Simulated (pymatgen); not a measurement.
# Site occupancy in a powder pattern: V for P in SmZnPO

SmZnPO (space group R3̄m, No. 166), a = 3.964 Å and c = 30.885 Å (computed by DFT). Kinematic patterns for neutrons of 1.225 Å, with 40 % of the P atoms replaced at random by V. Each pattern is scaled to its strongest line.

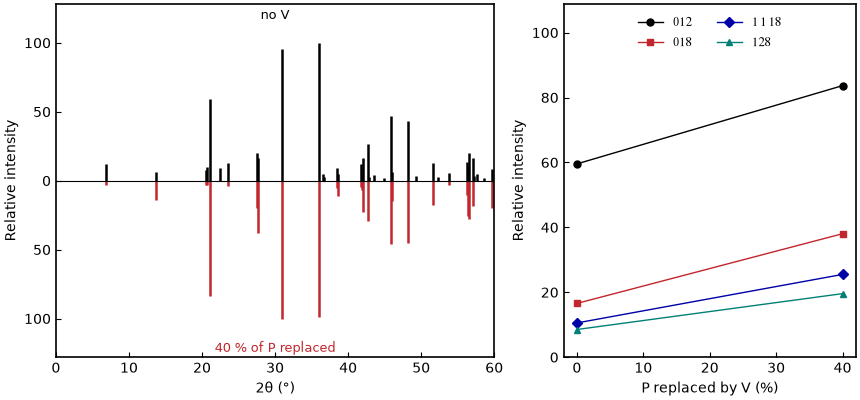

(012) at 21.06° changes most, from 60 % of the strongest line to 84 %. For neutrons P has a scattering length of 5.1 fm and V one of −0.4 fm, so the site's average goes to 2.9 fm. The cell was kept fixed, so the lines stay where they are; in a real solid solution the lattice constants would change too and shift them. The run says nothing on whether this crystal structure is the stable one.

Wall times of the underlying runs (pymatgen, neutron powder pattern, SmZnPO): 2 runs, 1.5 s each, on 1 thread of Arm Neoverse V1, shared host.
